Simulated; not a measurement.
# AlBGeH (quartet): one geometry, many settings at distance Al1–H4 = 1.586 Å

Aim: run AlBGeH (quartet) at one geometry under a spread of methods and options, and see what each costs and gives.

Program: an electronic-structure code, Gaussian basis. Level of theory: the settings change from run to run. These are calculated values, not measurements.

20 further runs of the same task are left out: 2 for a mislabelled method, 14 that didn't finish, 4 set aside as unsound or not needed.

### 1 The system

The geometry derives from a PBE0/def2-TZVP stationary point (not a proven minimum). One bond is set to the value named and the two fragments are kept rigid. No spin-orbit coupling is included. The filled d shell of Ge may be among the frozen orbitals whatever the setting's name suggests; the logs give the count.

4 atoms, charge 0, spin multiplicity 4.

Atoms are counted from 1 here; the program's logs count them from 0.

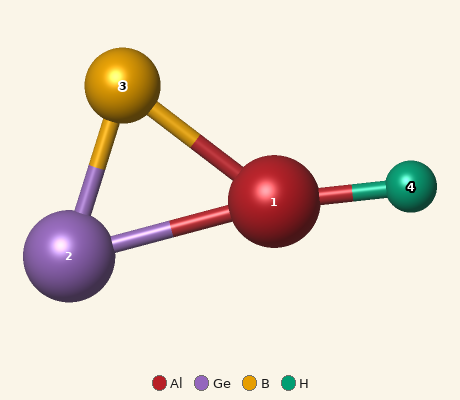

The geometry (aluminium red, germanium purple, boron amber, hydrogen teal); atoms are numbered from 1 in the order of the file.

### 2 BCCD(T) on ROHF/cc-pVDZ

in.yaml

```yaml
crystal:
  periodic: [false, false, false]
  atoms:
    - {symbol: Al, position_ang: [0.000000, 0.226364, 1.705906]}
    - {symbol: Ge, position_ang: [0.000000, 0.141710, -0.742430]}
    - {symbol: B, position_ang: [0.000000, -1.565634, 0.426603]}
    - {symbol: H, position_ang: [0.000000, 0.520464, 3.264233]}
basis:
  gaussian: {orbitals: cc-pVDZ}
magnetization: {spin_polarized: false, initial_magnetization: 3}
correlation: {method: bccd_t, electrons: outside_noble_gas}
scf: {lower_state_search: off}
```

Command:

```sh
> dft run in.yaml --threads 1 --pin off --events-out ev --progress --plain --max-ram 2393MiB
```

The program printed (excerpt; [...] marks lines left out):

```text
Functional definition: HF
  name "HF"
  cite "Fock, Z. Phys. 61, 126 (1930) doi:10.1007/BF01340294"
  parent pbe
[...]
686 factors; integrals over basis functions are off by at most 8.2e-4 eV
[...]
mean field -63739.30846487 eV, -2342.3763820290 hartree, gradient 2.0e-6 eV, S^2 3.750000; 0 other end points of the search recorded, 0 dependent functions left out
20 core orbitals not correlated: weight in the atoms' cores, before any rotation towards them, 1.000 or more for the frozen orbitals, at most 0.000 for the correlated occupied ones
reference -63739.30846487 eV, -2342.3763820290 hartree; 7, 4 occupied and 37, 40 virtual orbitals, 686 factors
second order -4.96716777 eV of doubles, -0.07258887 eV of singles
cycle   1  -5.66983066 eV  change   -6.3e-1 eV  update   9.3e-2
[...]
cycle  14  -5.99057343 eV  change    9.5e-6 eV  update   9.0e-6
perturbative correction -0.33366771 eV, -0.0122620622 hartree
Total energy: -63745.63270601 eV, -2342.6087936041 hartree
Checks for a lower state left out: stability, starts, cluster_reference, orbital_swaps, neighbouring_geometries, increment
```

Run time: 1.7 s. Hardware: 1 thread of Intel Xeon 6975P-C, shared host.

From the report: correlation -6.3242 eV; largest double amplitude 0.07.

### 3 CCSD/def2-SVP

in.yaml

```yaml
crystal:
  periodic: [false, false, false]
  atoms:
    - {symbol: Al, position_ang: [0.000000, 0.226364, 1.705906]}
    - {symbol: Ge, position_ang: [0.000000, 0.141710, -0.742430]}
    - {symbol: B, position_ang: [0.000000, -1.565634, 0.426603]}
    - {symbol: H, position_ang: [0.000000, 0.520464, 3.264233]}
basis:
  gaussian: {orbitals: def2-SVP}
magnetization: {spin_polarized: true, initial_magnetization: 3}
hamiltonian: {xc: {name: B3LYP}}
correlation: {method: ccsd, electrons: outside_noble_gas}
output: {forces: true}
```

Launched as before.

The program printed (excerpt; [...] marks lines left out):

```text
Functional definition: B3LYP
  name "B3LYP"
  cite "Stephens, Devlin, Chabalowski & Frisch, J. Phys. Chem. 98, 11623 (1994) doi:10.1021/j100096a001"
  cite "Becke, Phys. Rev. A 38, 3098 (1988) doi:10.1103/PhysRevA.38.3098"
  cite "Lee, Yang & Parr, Phys. Rev. B 37, 785 (1988) doi:10.1103/PhysRevB.37.785"
  cite "Vosko, Wilk & Nusair, Can. J. Phys. 58, 1200 (1980) doi:10.1139/p80-159"
[...]
670 factors; integrals over basis functions are off by at most 1.2e-3 eV
[...]
mean field -63795.09859643 eV, -2344.4266315477 hartree, gradient 5.9e-6 eV, S^2 3.757141; 2 other end points of the search recorded, 0 dependent functions left out
20 core orbitals not correlated: weight in the atoms' cores, before any rotation towards them, 0.999 or more for the frozen orbitals, at most 0.000 for the correlated occupied ones
reference -63729.66341673 eV, -2342.0219330476 hartree; 7, 4 occupied and 42, 45 virtual orbitals, 670 factors
second order -5.32527513 eV of doubles, -0.26852616 eV of singles
cycle   1  -5.92892680 eV  change   -3.4e-1 eV  update   8.2e-2
[...]
cycle  17  -6.20643258 eV  change    3.0e-8 eV  update   2.2e-7
[...]
Total energy: -63735.86984931 eV, -2342.2500152379 hartree
Atom 0 at     0.000000     0.226364     1.705906 Å, force    -0.000000     0.013592     0.236088 eV/Å
Atom 1 at     0.000000     0.141710    -0.742430 Å, force     0.000000     0.211991    -0.317774 eV/Å
Atom 2 at     0.000000    -1.565634     0.426603 Å, force     0.000000    -0.194173     0.177602 eV/Å
Atom 3 at     0.000000     0.520464     3.264233 Å, force     0.000000    -0.031410    -0.095916 eV/Å
Dipole moment:    -0.000000     0.280698     0.140268 e Å
```

It took 7.5 s on 1 thread of Intel Xeon 6975P-C, shared host.

From the report: ⟨S²⟩ of the determinant 3.757 (pure quartet: 3.75); correlation -6.2064 eV; T1 0.018; largest double amplitude 0.07. The orbitals are Kohn-Sham ones, so correlation energy and T1 don't compare with those on Hartree-Fock orbitals.

### 4 BCCD on UHF/cc-pVDZ

in.yaml: that of step 3 with these lines changed.

```diff
@@ -8,6 +8,4 @@
 basis:
-  gaussian: {orbitals: def2-SVP}
+  gaussian: {orbitals: cc-pVDZ}
 magnetization: {spin_polarized: true, initial_magnetization: 3}
-hamiltonian: {xc: {name: B3LYP}}
-correlation: {method: ccsd, electrons: outside_noble_gas}
-output: {forces: true}
+correlation: {method: bccd, electrons: outside_noble_gas}
```

The command is unchanged.

The program printed (excerpt; [...] marks lines left out):

```text
Functional definition: HF
  name "HF"
  cite "Fock, Z. Phys. 61, 126 (1930) doi:10.1007/BF01340294"
  parent pbe
[...]
686 factors; integrals over basis functions are off by at most 8.2e-4 eV
[...]
mean field -63739.46160950 eV, -2342.3820099902 hartree, gradient 1.9e-6 eV, S^2 3.792678; 10 other end points of the search recorded, 0 dependent functions left out
determinant -63739.46160950 eV, -2342.3820099902 hartree, with singles and doubles -63745.31602335 eV, -2342.5971557311 hartree
determinant -63738.49722647 eV, -2342.3465695676 hartree, with singles and doubles -63744.31435139 eV, -2342.5603449654 hartree
determinant -63738.09515663 eV, -2342.3317937734 hartree, with singles and doubles -63743.80524325 eV, -2342.5416355865 hartree
determinant -63737.53388774 eV, -2342.3111675223 hartree, with singles and doubles -63743.21652690 eV, -2342.5200006595 hartree
20 core orbitals not correlated: weight in the atoms' cores, before any rotation towards them, 1.000 or more for the frozen orbitals, at most 0.000 for the correlated occupied ones
reference -63739.46160950 eV, -2342.3820099902 hartree; 7, 4 occupied and 37, 40 virtual orbitals, 686 factors
second order -4.85624350 eV of doubles, -0.00000000 eV of singles
cycle   1  -5.84141916 eV  change    1.3e-2 eV  update   1.4e-2
[...]
cycle  11  -5.84034151 eV  change   -4.4e-7 eV  update   9.0e-6
Total energy: -63745.30195101 eV, -2342.5966385819 hartree
```

Run time: 8 s. Hardware: 1 thread of Intel Xeon 6975P-C, shared host.

From the report: ⟨S²⟩ of the determinant 3.793 (pure quartet: 3.75); correlation -5.8403 eV; largest double amplitude 0.07.

### 5 CCSD(T) on UHF/cc-pVDZ

in.yaml: that of step 4 with these lines changed.

```diff
@@ -10,2 +10,2 @@
 magnetization: {spin_polarized: true, initial_magnetization: 3}
-correlation: {method: bccd, electrons: outside_noble_gas}
+correlation: {method: ccsd_t, electrons: valence}
```

Same command.

The program printed (excerpt; [...] marks lines left out):

```text
Functional definition: HF
  name "HF"
  cite "Fock, Z. Phys. 61, 126 (1930) doi:10.1007/BF01340294"
  parent pbe
[...]
686 factors; integrals over basis functions are off by at most 8.2e-4 eV
[...]
mean field -63739.46160950 eV, -2342.3820099902 hartree, gradient 1.9e-6 eV, S^2 3.792678; 10 other end points of the search recorded, 0 dependent functions left out
determinant -63739.46160950 eV, -2342.3820099902 hartree, with singles and doubles -63745.80702618 eV, -2342.6151997523 hartree
determinant -63738.49722647 eV, -2342.3465695676 hartree, with singles and doubles -63744.80534172 eV, -2342.5783885272 hartree
determinant -63738.09515663 eV, -2342.3317937734 hartree, with singles and doubles -63744.29955635 eV, -2342.5598012576 hartree
determinant -63737.53388774 eV, -2342.3111675223 hartree, with singles and doubles -63743.71106212 eV, -2342.5381744938 hartree
15 core orbitals not correlated: weight in the atoms' cores, before any rotation towards them, 1.000 or more for the frozen orbitals, at most 0.000 for the correlated occupied ones
reference -63739.46160950 eV, -2342.3820099902 hartree; 12, 9 occupied and 37, 40 virtual orbitals, 686 factors
second order -5.37378900 eV of doubles, -0.00000000 eV of singles
cycle   1  -6.34556752 eV  change   -1.5e-4 eV  update   2.1e-3
[...]
cycle   8  -6.34709567 eV  change    1.4e-5 eV  update   1.5e-5
perturbative correction -0.34490926 eV, -0.0126751817 hartree
Total energy: -63746.15361443 eV, -2342.6279366355 hartree
```

Run time: 9.5 s. Hardware: 1 thread of Intel Xeon 6975P-C, shared host.

From the report: ⟨S²⟩ of the determinant 3.793 (pure quartet: 3.75); correlation -6.6920 eV; T1 0.023; largest double amplitude 0.07.

### 6 BCCD(T)/cc-pVDZ

in.yaml: that of step 5 with these lines changed.

```diff
@@ -8,4 +8,6 @@
 basis:
-  gaussian: {orbitals: cc-pVDZ}
+  gaussian: {orbitals: cc-pVDZ, fitting: {mean_field: def2-universal-jkfit}}
 magnetization: {spin_polarized: true, initial_magnetization: 3}
-correlation: {method: ccsd_t, electrons: valence}
+hamiltonian: {xc: {name: B3LYP}, pseudopotentials: {relativity: none}}
+correlation: {method: bccd_t, electrons: outside_noble_gas}
+output: {forces: true}
```

The command is unchanged.

The program printed (excerpt; [...] marks lines left out):

```text
Functional definition: B3LYP
  name "B3LYP"
  cite "Stephens, Devlin, Chabalowski & Frisch, J. Phys. Chem. 98, 11623 (1994) doi:10.1021/j100096a001"
  cite "Becke, Phys. Rev. A 38, 3098 (1988) doi:10.1103/PhysRevA.38.3098"
  cite "Lee, Yang & Parr, Phys. Rev. B 37, 785 (1988) doi:10.1103/PhysRevB.37.785"
  cite "Vosko, Wilk & Nusair, Can. J. Phys. 58, 1200 (1980) doi:10.1139/p80-159"
[...]
487 factors; integrals over basis functions are off by at most 3.7e-1 eV
[...]
mean field -63804.08950208 eV, -2344.7570412363 hartree, gradient 3.8e-6 eV, S^2 3.756974; 2 other end points of the search recorded, 0 dependent functions left out
20 core orbitals not correlated: weight in the atoms' cores, before any rotation towards them, 0.999 or more for the frozen orbitals, at most 0.000 for the correlated occupied ones
reference -63738.82792385 eV, -2342.3587224721 hartree; 7, 4 occupied and 37, 40 virtual orbitals, 487 factors
second order -5.31311924 eV of doubles, -0.25578730 eV of singles
cycle   1  -5.95718920 eV  change   -3.9e-1 eV  update   8.3e-2
[...]
cycle  18  -6.23610737 eV  change   -5.4e-8 eV  update   3.5e-7
perturbative correction -0.33391221 eV, -0.0122710473 hartree
[...]
Total energy: -63745.39794342 eV, -2342.6001662382 hartree
Atom 0 at     0.000000     0.226364     1.705906 Å, force    -0.000000     0.212411     0.492831 eV/Å
Atom 1 at     0.000000     0.141710    -0.742430 Å, force    -0.000000     0.433242    -0.726066 eV/Å
Atom 2 at     0.000000    -1.565634     0.426603 Å, force     0.000000    -0.651599     0.166782 eV/Å
Atom 3 at     0.000000     0.520464     3.264233 Å, force     0.000000     0.005946     0.066453 eV/Å
Dipole moment:     0.000000     0.278863     0.088139 e Å
```

Run time: 7.5 s. Hardware: 1 thread of Intel Xeon 6975P-C, shared host.

From the report: ⟨S²⟩ of the determinant 3.757 (pure quartet: 3.75); correlation -6.5700 eV; largest double amplitude 0.07.

[end of part 1 of 2]
